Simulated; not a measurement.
**Rh: 5 runs along one coordinate**

System: Rh (2 atoms in the cell).
Method: DFT PBEsol, scalar-relativistic, plane waves, PAW, PAW set soft_1, no spin polarisation.

The 5 runs differ only in the geometry, by a strain of the cell at fixed fractional positions. Against run 3, the strain is εxx = η, εyy = η and εzz = 0.7 η. The structure derives from a Materials Project entry.

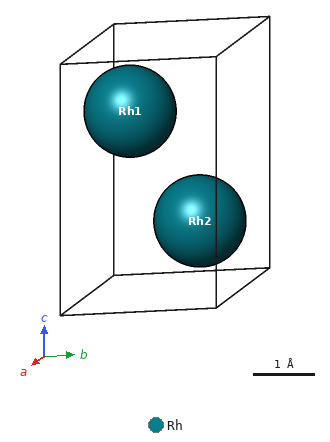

Figure 1. The structure of run 3 (spheres-only view of the cell of the calculation, seen slightly off an axis; atoms are numbered from 1 in the order of the input).

### Input of run 3
```yaml
crystal:
  lattice:
    - [2.6261, 0.0, 0.0]
    - [-1.31305, 2.2742693129, 0.0]
    - [0.0, 0.0, 4.3293548531]
  atoms:
    - { symbol: Rh, position: [0.6666666667, 0.3333333333, 0.75] }
    - { symbol: Rh, position: [0.3333333333, 0.6666666667, 0.25] }
basis:
  ecutwfc: 420
kpoints:
  mp_grid: { grid: [18, 18, 10] }
hamiltonian:
  xc: pbesol
  pseudopotentials: { kind: paw, paw: { folder: soft_1 } }
scf:
  occupations: { method: gaussian, width: 0.15 }
output:
  forces: true
  stress: true
  eigenvalues: true
```

Command:
```bash
dft run input.yaml --threads 1 --pin off --max-ram 2048MiB --backend cpu --events-out ev --progress --plain --runs-dir out
```

Run 4 differs from it as follows:
```diff
-    - [2.6261, 0.0, 0.0]
-    - [-1.31305, 2.2742693129, 0.0]
-    - [0.0, 0.0, 4.3293548531]
+    - [2.6888395124, 0.0, 0.0]
+    - [-1.3444197562, 2.3286033244, 0.0]
+    - [0.0, 0.0, 4.4015]
```

### Results, with one run withheld

| run | strain parameter η (%) | free energy per atom, from the lowest run given (meV) | pressure (GPa) |
| --- | --- | --- | --- |
| 1 | −4.7790 | 460.99 | 82.74 |
| 2 | −2.3878 | 151.40 | 44.00 |
| 3 | 0.0000 | 0.00 | 15.74 |
| 4 | 2.3890 | ? | ? |
| 5 | 7.1664 | 175.01 | −28.45 |

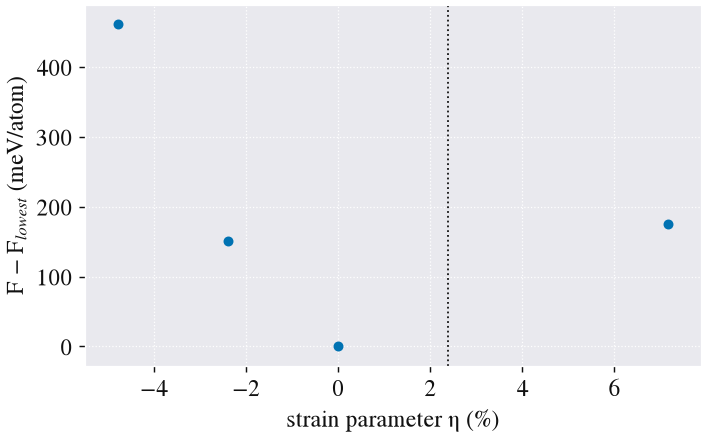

Figure 2. Free energy per atom of the runs given; the dotted line marks run 4.

What should run 4 give?

A quadratic polynomial in the coordinate, fitted to the 4 runs given, misses them by at most 13.15 meV per atom. With x = η + 0.0001, it reads F = −8.7635 − 48.005 x + 10.294 x² (meV per atom). At run 4 it gives −64.70 meV per atom, and the run itself gives −28.57. The fit has its minimum at η = 2.3316 %. So low a polynomial doesn't follow these energies more closely.

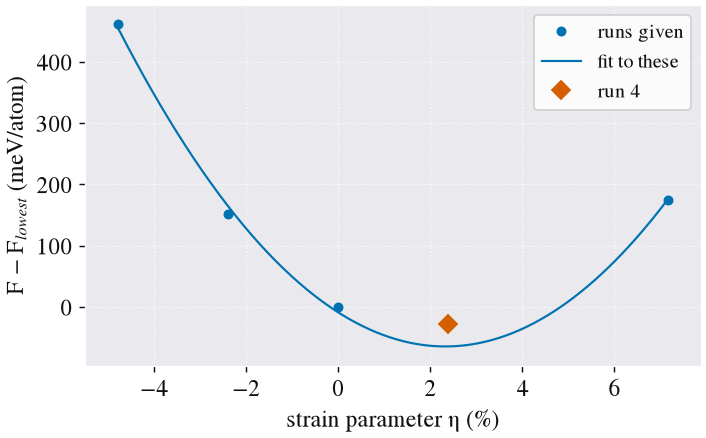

Figure 3. The fit and the withheld run.

### Output, shortened to warnings, some set-up lines, iterations and results (run 4)
```
Warning: [file] the record states the generating functional pbe (its physics header spells it `PBE`), which answers neither for hamiltonian.xc's functional nor for the pbesol family's — results may be inconsistent (PPs are generated against a specific XC)
Basis set: ecut = 420 eV, 549 PW (Γ), exchange–correlation on 36×36×60 points (8 copies of the dense FFT grid, shifted against one another)
Symmetry: 24 space group operations
k-points: 222 of 3240
Initial density: superposition of atomic densities (chi_scale 0.1, normalization cell)
[...]
SCF iter   1: F=—  HF=-12678.672650 eV  |F-HF|=—  |Δ(HF+E_count)|=         —  Δρ=1.18e-1  dr2=3.74e0  ethr=3.10e-3  ⟨swp⟩=4.4  Hψ=17421  notcnv=0
SCF iter   2: F=—  HF=-12677.809746 eV  |F-HF|=—  |Δ(HF+E_count)|=   8.63e-1  Δρ=6.18e-2  dr2=1.01e0  ethr=3.10e-3  ⟨swp⟩=2.4  Hψ=9172  notcnv=0  defer=1
SCF iter   3: F=—  HF=-12677.508196 eV  |F-HF|=—  |Δ(HF+E_count)|=   3.02e-1  Δρ=4.25e-3  dr2=2.61e-3  ethr=2.99e-3  ⟨swp⟩=2.0  Hψ=7444  notcnv=0  defer=1
SCF iter   4: F=—  HF=-12677.508280 eV  |F-HF|=—  |Δ(HF+E_count)|=   8.38e-5  Δρ=3.80e-4  dr2=1.22e-5  ethr=7.67e-6  ⟨swp⟩=2.2  Hψ=8920  notcnv=0
SCF iter   5: F=—  HF=-12677.508280 eV  |F-HF|=—  |Δ(HF+E_count)|=   1.20e-7  Δρ=1.81e-4  dr2=4.57e-6  ethr=3.58e-8  ⟨swp⟩=2.1  Hψ=8346  notcnv=0
SCF iter   6: F=—  HF=-12677.508278 eV  |F-HF|=—  |Δ(HF+E_count)|=   1.58e-6  Δρ=2.90e-5  dr2=1.24e-7  ethr=1.34e-8  ⟨swp⟩=2.8  Hψ=8547  notcnv=0
SCF iter   7: F=-12677.508278 eV  HF=-12677.508278 eV  |F-HF|=9.91e-10  |Δ(HF+E_count)|=   2.61e-8  Δρ=2.80e-6  dr2=1.12e-9  ethr=2.94e-10  ⟨swp⟩=4.0  Hψ=15129  notcnv=0
SCF 1 converged in 7 iterations: F = -12677.508278 eV  dr2 = 1.12e-9
SCF converged after 7 iterations
Free energy (F): -12677.508278 eV
Harris-Foulkes:  -12677.508278 eV  (|F-HF|=9.91e-10)
Internal energy: -12677.471726 eV  (E = F + TS)
E sigma→0 (E₀):  -12677.490002 eV
Entropy (-TS):   -0.036552 eV (-18.276 meV/atom)
Fermi energy:    22.290803 eV
--- Per-component energies (eV) ---
  E_band       = -175.705625
  E_kinetic    = 1074.111189
  E_local      = -2949.381191  (includes V_loc(G=0)·N_el)
  E_nonlocal   = 600.305445
  E_hartree    = 1091.798352
  E_xc         = -401.254205
  E_vxc        = -505.324644  (∫ρ·V_xc dr)
  E_paw        = -7080.248774  (= ΣΔE_a)
  E_vpaw       = -579.015143  (= ΣTr[D̂ρ^β])
  E_aug_tail   = 0.000145  (compensation charges beyond the density's cutoff)
  E_ewald      = -5013.355089
  E_core_change = 0.552401  (= ΣΔE_core)
  E_smearing   = -0.036552  (= −TS)
  E_closure    = 0.000000  (closes the sum)
  Σ components = -12677.508278   (vs F -12677.508278, Δ=0.00e0)
--- Forces (eV/Å), atoms counted from 1 ---
  atom   1  Rh     0.00000000    -0.00000000     0.00000000
  atom   2  Rh     0.00000000     0.00000000     0.00000000
  max |Σ_I F_I| component: 4.63e-18 eV/Å
--- Stress (GPa, compression-positive) ---
       -3.089057      -0.000000       0.000000
       -0.000000      -3.089057       0.000000
        0.000000       0.000000      -7.491080
  P = ⅓ Tr σ = -4.5564 GPa (-45.564 kbar)
```

Warnings of the run: the PAW datasets were made with another functional.

Time and hardware: 5 timed runs behind this (PBEsol single point; inputs of 2 atoms) needed 8.7 to 15 s of wall time each (median 9.7 s), on one thread of Arm Neoverse N1. The hosts were shared, and the program was a development build.
